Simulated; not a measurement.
## Single-point calculation of TiAl

TiAl (slab, 6 atoms in the cell), computed with DFT, PBE, plane waves, PAW, PAW set soft_1, no spin polarisation.

The structure derives from an entry of the Crystallography Open Database. Figures and captions count atoms from 1; the log counts them from 0 in places.

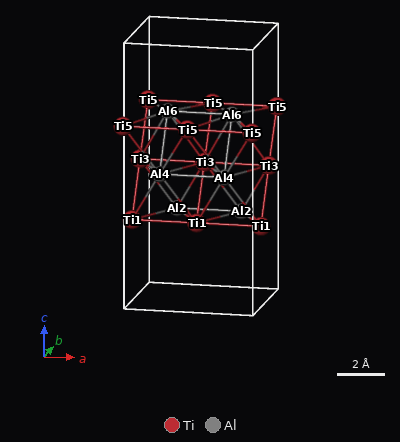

*The structure as given in the input (ball-and-stick view of the 2 × 1 repeat of the cell, with the vacuum cut short, seen slightly off an axis; atoms are numbered from 1 in the order of the input). An atom can appear more than once, as a periodic image.*

**The input**
```yaml
crystal:
  lattice:
    - [2.8218574242, 0.0, 0.0]
    - [0.0, 4.9580382204, 0.0]
    - [0.0, 0.0, 18.6404605125]
  atoms:
    - { symbol: Ti, position: [0.0, 0.32392942, 0.3755272031] }
    - { symbol: Al, position: [0.5, 0.82392942, 0.3755272031] }
    - { symbol: Ti, position: [0.0, 0.6376472267, 0.4992126925] }
    - { symbol: Al, position: [0.5, 0.1401678715, 0.4980991985] }
    - { symbol: Ti, position: [0.0, 0.9594831185, 0.6185739847] }
    - { symbol: Al, position: [0.5, 0.4565330409, 0.6269775478] }
kpoints:
  mp_grid: { grid: [10, 6, 1] }
hamiltonian:
  xc: pbe
  pseudopotentials: { kind: paw, paw: { folder: soft_1 } }
scf:
  occupations: { method: gaussian, width: 0.1 }
  mixing: { preconditioner: kerker }
  algorithm: direct_min
output:
  forces: true
  eigenvalues: true
efield:
  axis: 3
  dipole_correction: true
  ramp_width: 0.04
```

Run on 4 threads of AMD EPYC (Zen 5), 32 GiB of memory available, shared host.

Launch command:
```bash
dft run input.yaml --threads 4 --pin off --max-ram 12288MiB --backend cpu --events-out ev --progress --plain --runs-dir out
```

**Output**
```
Engine: dft, x86_64-unknown-linux-gnu
Pseudopotentials: kind: paw
Pseudopotential: Ti, paw, valence charge 12, recommended cutoff 420 eV (normal), [file]
Pseudopotential: Al, paw, valence charge 3, recommended cutoff 420 eV (normal), [file]
Functional definition: PBE
  parameter kappa = 0.804
  parameter beta = 0.06672455060314922
  exchange = pbe_x(kappa = kappa, mu = beta*pi^2/3)
  correlation = pbe_c(beta = beta)
Crystal: 6 atoms, lattice volume = 260.796 Å³
Basis set: ecut = 420 eV, 5143 PW (Γ), exchange–correlation on 40×72×250 points (8 copies of the dense FFT grid, shifted against one another)
Bands: 29, of which v1, the nominal top of the filled ones, is band 23 counted from 1 (22 counted from 0)
Symmetry: 2 space group operations
Space group: Pm (ITA 6), of the structure as read, at distance tolerance 6.4e-5 Å
k-points: 24 of 60 (time reversal used)
Non-local potential: Ti, projectors of the file, l = 0: 3, l = 1: 2, l = 2: 3, l = 3: 1
Non-local potential: Al, projectors of the file, l = 0: 2, l = 1: 2, l = 2: 1
PAW form: soft (Blöchl's): semilocal exchange-correlation on the pseudo side does not see the compensation charge
PAW one-centre angular grid: Ti, 590 points (default); XC on 64 Gauss nodes
PAW one-centre angular grid: Al, 110 points (default); XC on 64 Gauss nodes
Initial density: superposition of atomic densities (neutral atoms: chi_scale 0, normalization atom)
Initial wavefunctions: pseudopotential atomic-orbital guess
Functional: x = pbe(κ = 0.804, μ = 0.2195149727645171), c = pbe(β = 0.06672455060314922)
iter 1 solved again at ethr=5.55e-2 eV; its pass at ethr=1.00e-1 eV (dr2=2.50e1 eV) is discarded
SCF iter   1: F=—  HF=-9113.945098 eV  |F-HF|=—  |Δ(HF+E_count)|=         —  Δρ=3.92e-2  dr2=2.54e1  ethr=5.55e-2  p=-0.000 e·Å  D=-1.82e-7 V/Å  ΔV_dip=0.00 eV  dr2_dipole=4.50e-2  V_vac-E_F(+/−)=7.59/7.59 eV  ⟨swp⟩=2.0  Hψ=3504  notcnv=0
efield: sawtooth ramp at fractional position 0.9813 (placed from the atoms, in the widest stretch of the axis that holds none; the zero of the levels goes with the place), width 0.0400; the density the first Hamiltonian is built on has a dipole p = -0.000 e·Å; the dipole correction subtracts the counter field D = -1.82e-7 V/Å, which shifts the + side's vacuum level by +0.00 eV against the − side's; the planar-averaged density in the ramp window peaks in size at 3.5e-7 e/Å³
SCF iter   2: F=—  HF=-9114.923558 eV  |F-HF|=—  |Δ(HF+E_count)|=   9.78e-1  Δρ=6.00e-2  dr2=9.60e1  ethr=5.55e-2  p=0.101 e·Å  D=6.99e-2 V/Å  ΔV_dip=-1.30 eV  dr2_dipole=2.93e1  V_vac-E_F(+/−)=0.67/1.97 eV  ⟨swp⟩=6.1  Hψ=2113  notcnv=0
SCF iter   3: F=—  HF=-9111.298142 eV  |F-HF|=—  |Δ(HF+E_count)|=    3.63e0  Δρ=2.42e-2  dr2=1.83e1  ethr=5.55e-2  p=-0.067 e·Å  D=-4.67e-2 V/Å  ΔV_dip=0.87 eV  dr2_dipole=7.69e0  V_vac-E_F(+/−)=5.05/4.18 eV  ⟨swp⟩=4.7  Hψ=1530  notcnv=0  defer=17
iter 4 solved again at ethr=8.98e-5 eV; its pass at ethr=4.06e-2 eV (dr2=4.04e-2 eV) is discarded
SCF iter   4: F=—  HF=-9110.979418 eV  |F-HF|=—  |Δ(HF+E_count)|=   3.19e-1  Δρ=1.26e-3  dr2=3.40e-2  ethr=8.98e-5  p=-0.005 e·Å  D=-3.76e-3 V/Å  ΔV_dip=0.07 eV  dr2_dipole=8.04e-3  V_vac-E_F(+/−)=4.31/4.23 eV  ⟨swp⟩=9.0  Hψ=3682  notcnv=0
eigensolver tolerance schedule: the retry pair's looser diagonalisation over-reported the residual by 0.19 of it (diagonalisation noise at 0.19 of the residual, at the tolerance the schedule requests for it); recorded, not acted on — ethr = c·dr2/N_el stays at c = 1.0e-1
SCF iter   5: F=—  HF=-9110.977574 eV  |F-HF|=—  |Δ(HF+E_count)|=   1.84e-3  Δρ=1.94e-4  dr2=1.12e-3  ethr=7.55e-5  p=-0.009 e·Å  D=-6.00e-3 V/Å  ΔV_dip=0.11 eV  dr2_dipole=4.51e-4  V_vac-E_F(+/−)=4.27/4.16 eV  ⟨swp⟩=2.3  Hψ=1283  notcnv=0
SCF iter   6: F=—  HF=-9110.977607 eV  |F-HF|=—  |Δ(HF+E_count)|=   3.28e-5  Δρ=1.08e-4  dr2=9.74e-5  ethr=2.49e-6  p=-0.008 e·Å  D=-5.82e-3 V/Å  ΔV_dip=0.11 eV  dr2_dipole=2.19e-5  V_vac-E_F(+/−)=4.28/4.17 eV  ⟨swp⟩=4.1  Hψ=1552  notcnv=0
SCF iter   7: F=—  HF=-9110.977603 eV  |F-HF|=—  |Δ(HF+E_count)|=   3.86e-6  Δρ=4.81e-5  dr2=2.14e-5  ethr=2.16e-7  p=-0.007 e·Å  D=-5.18e-3 V/Å  ΔV_dip=0.10 eV  dr2_dipole=5.58e-8  V_vac-E_F(+/−)=4.28/4.18 eV  ⟨swp⟩=4.4  Hψ=1608  notcnv=0
SCF iter   8: F=—  HF=-9110.977600 eV  |F-HF|=—  |Δ(HF+E_count)|=   2.92e-6  Δρ=1.78e-5  dr2=1.86e-6  ethr=4.75e-8  p=-0.008 e·Å  D=-5.32e-3 V/Å  ΔV_dip=0.10 eV  dr2_dipole=1.64e-7  V_vac-E_F(+/−)=4.28/4.18 eV  ⟨swp⟩=3.5  Hψ=1390  notcnv=0
SCF iter   9: F=—  HF=-9110.977600 eV  |F-HF|=—  |Δ(HF+E_count)|=   9.39e-9  Δρ=6.76e-6  dr2=4.45e-7  ethr=4.13e-9  p=-0.008 e·Å  D=-5.29e-3 V/Å  ΔV_dip=0.10 eV  dr2_dipole=7.75e-9  V_vac-E_F(+/−)=4.28/4.18 eV  ⟨swp⟩=5.2  Hψ=1702  notcnv=0
SCF iter  10: F=—  HF=-9110.977600 eV  |F-HF|=—  |Δ(HF+E_count)|=   4.22e-8  Δρ=4.05e-6  dr2=1.39e-7  ethr=9.88e-10  p=-0.008 e·Å  D=-5.30e-3 V/Å  ΔV_dip=0.10 eV  dr2_dipole=7.20e-9  V_vac-E_F(+/−)=4.28/4.18 eV  ⟨swp⟩=3.8  Hψ=1523  notcnv=0
SCF iter  11: F=-9110.977600 eV  HF=-9110.977600 eV  |F-HF|=9.78e-9  |Δ(HF+E_count)|=   2.54e-8  Δρ=1.17e-6  dr2=1.06e-8  ethr=3.09e-10  p=-0.008 e·Å  D=-5.29e-3 V/Å  ΔV_dip=0.10 eV  dr2_dipole=1.57e-10  V_vac-E_F(+/−)=4.28/4.18 eV  ⟨swp⟩=2.7  Hψ=1296  notcnv=0
SCF 1 converged in 11 iterations: F = -9110.977600 eV  dr2 = 1.06e-8
  Residual-converged pass: ⟨swp⟩=4.8  Hψ=1755  notcnv=0  max |occ|·‖R‖ = 6.5e-6 eV (tolerance 6.7e-6 eV)  dr2=1.78e-8  dr2_onsite=6.50e-10  max |Δocc| = 1.8e-9
  greatest PAW one-centre occupation: 0.999 electrons in one spin orbital (limit 2), on the Ti atom at site 4 (counted from 0), in its partial waves of l = 0
```

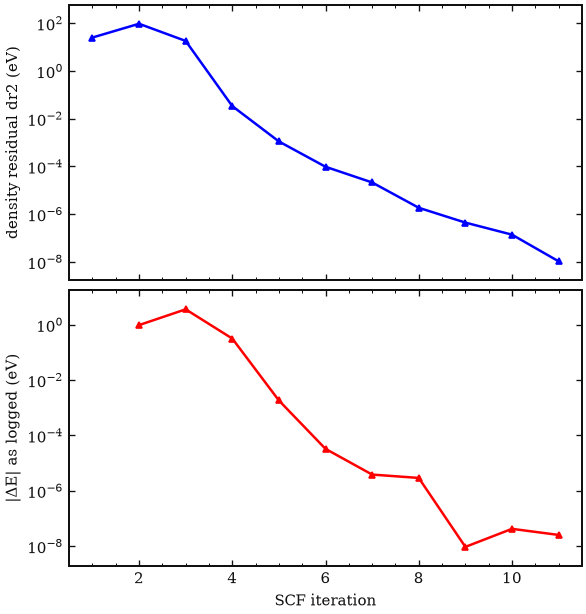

*Convergence of the self-consistent field: density residual dr2 and size of the energy change against the SCF iteration.*

The residual comes down, with one marked jump up, by a factor of about 4, at step 2.

```
SCF converged after 11 iterations
Stability not checked: this state was not tested for a lower state beside it, because a direct minimisation reached the state, and no test of it is asked (direct_minimisation; see scf.lower_state_search)
Free energy (F): -9110.977600 eV
Harris-Foulkes:  -9110.977600 eV  (|F-HF|=9.78e-9)
Internal energy: -9110.941525 eV  (E = F + TS)
E sigma→0 (E₀):  -9110.959563 eV
Entropy (-TS):   -0.036075 eV (-6.012 meV/atom)
Fermi energy:    1.543243 eV
Dipole field:    D = -0.005272 V/Å  (p = -0.007598 e·Å, saw-weighted, corrected)
Work function:   Φ+ = 4.2816 eV   Φ− = 4.1833 eV
Levels:          The Fermi level and band energies are counted from a zero that moves with the ramp; work functions are not
--- Per-component energies (eV) ---
  E_band       = -916.656015
  E_kinetic    = 907.127978
  E_local      = -20344.926264  (includes V_loc(G=0)·N_el)
  E_nonlocal   = 214.682044
  E_hartree    = 9679.332741
  E_xc         = -458.411556
  E_vxc        = -519.578253  (∫ρ·V_xc dr)
  E_paw        = -4535.636674  (= ΣΔE_a)
  E_vpaw       = -532.606816  (= ΣTr[D̂ρ^β])
  E_aug_tail   = -0.000246  (compensation charges beyond the density's cutoff)
  E_efield     = 0.000020  (sawtooth field / dipole correction)
  E_vefield    = -0.013211  (∫n·V_field dr)
  E_ewald      = 5426.890431
  E_smearing   = -0.036075  (= −TS)
  E_closure    = -0.000000  (closes the sum)
  Σ components = -9110.977600   (vs F -9110.977600, Δ=0.00e0)
--- Forces (eV/Å), atoms counted from 1 ---
  atom   1  Ti     0.00000000    -0.00499508     0.30359417
  atom   2  Al     0.00000000     0.00416824    -0.30296023
  atom   3  Ti     0.00000000    -0.00055173     0.00167176
  atom   4  Al     0.00000000     0.00060986    -0.00031190
  atom   5  Ti     0.00000000     0.00202973    -0.00179079
  atom   6  Al     0.00000000    -0.00125046    -0.00018206
  max |Σ_I F_I| component: 2.10e-5 eV/Å
--- Band table (eV; the first three rows and the last of 24) ---
  k-point 0: bands = ["-55.3469", "-55.2739", "-54.9284", "-31.7919", "-31.7084", "-31.6335", "-31.5529", "-31.3384", "-31.2307", "-31.1816", "-31.0912", "-30.9073", "-6.8992", "-5.3722", "-3.7614", "-0.7884", "-0.6772", "-0.3334", "-0.1597", "0.7154", "0.8891", "1.1885", "1.3392", "1.4960", "1.7165", "2.7730", "2.9992", "3.3997", "3.4680"]
  k-point 1: bands = ["-55.3469", "-55.2739", "-54.9284", "-31.7922", "-31.7085", "-31.6341", "-31.5533", "-31.3383", "-31.2307", "-31.1816", "-31.0911", "-30.9073", "-6.7371", "-5.2503", "-3.7348", "-1.7443", "-1.0622", "-0.0115", "0.1531", "0.6929", "0.8010", "1.0432", "1.2493", "1.6347", "1.8724", "2.6676", "3.0424", "3.3897", "3.5710"]
  k-point 2: bands = ["-55.3469", "-55.2739", "-54.9284", "-31.7926", "-31.7087", "-31.6353", "-31.5542", "-31.3381", "-31.2307", "-31.1816", "-31.0911", "-30.9074", "-6.2947", "-5.0493", "-3.8089", "-2.4595", "-1.7244", "-0.5323", "0.1804", "0.6648", "0.9089", "1.0373", "1.2937", "1.8514", "2.1687", "2.5664", "3.1430", "3.3694", "3.4820"]
  k-point 23: bands = ["-55.2905", "-55.2173", "-54.8709", "-31.7384", "-31.6875", "-31.6540", "-31.6397", "-31.5783", "-31.4986", "-31.3715", "-31.2807", "-31.0427", "-2.9548", "-1.8760", "-1.4664", "-1.3877", "-0.7766", "0.0539", "0.4729", "0.9577", "1.0204", "1.5041", "1.6801", "1.8594", "2.0970", "2.1682", "2.3248", "2.5155", "3.0583"]
```

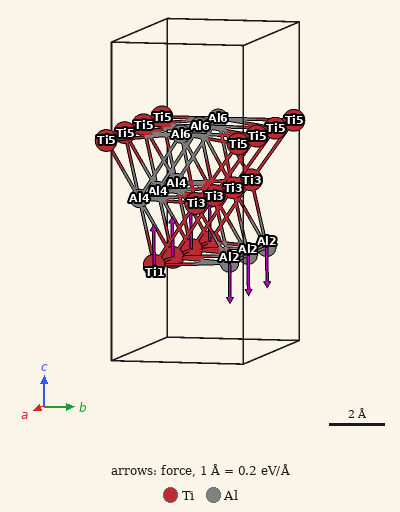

*Forces on the atoms as pink arrows (ball-and-stick view of the 3 × 1 repeat of the cell, with the vacuum cut short, seen slightly off an axis; atoms are numbered from 1 in the order of the input); the smallest are left out.*

The largest act on Ti1 (0.30 eV/Å); Al2 (0.30 eV/Å). The geometry is not a stationary point of this energy.

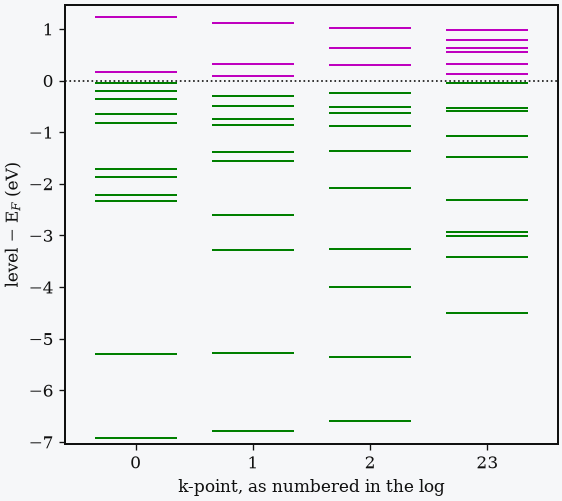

*Kohn–Sham levels near the Fermi level (dotted) at the few k-points that the log prints; levels within 0.02 eV of each other stand side by side.*

The system is metallic on the full mesh.

**Summary**

- outcome: converged
- electrons treated: 45
- free energy: −9110.9776 eV
- Fermi energy: 1.543 eV
- gap on the k-point mesh: none (metallic)
- largest force (length of the vector): 0.304 eV/Å
- wall time: 9.7 s (CPU time 36 s)
- peak memory: 0.71 GiB

Settings chosen away from the usual ones: scf.mixing.preconditioner set to kerker; scf.algorithm set to direct_min; basis.ecutwfc removed.
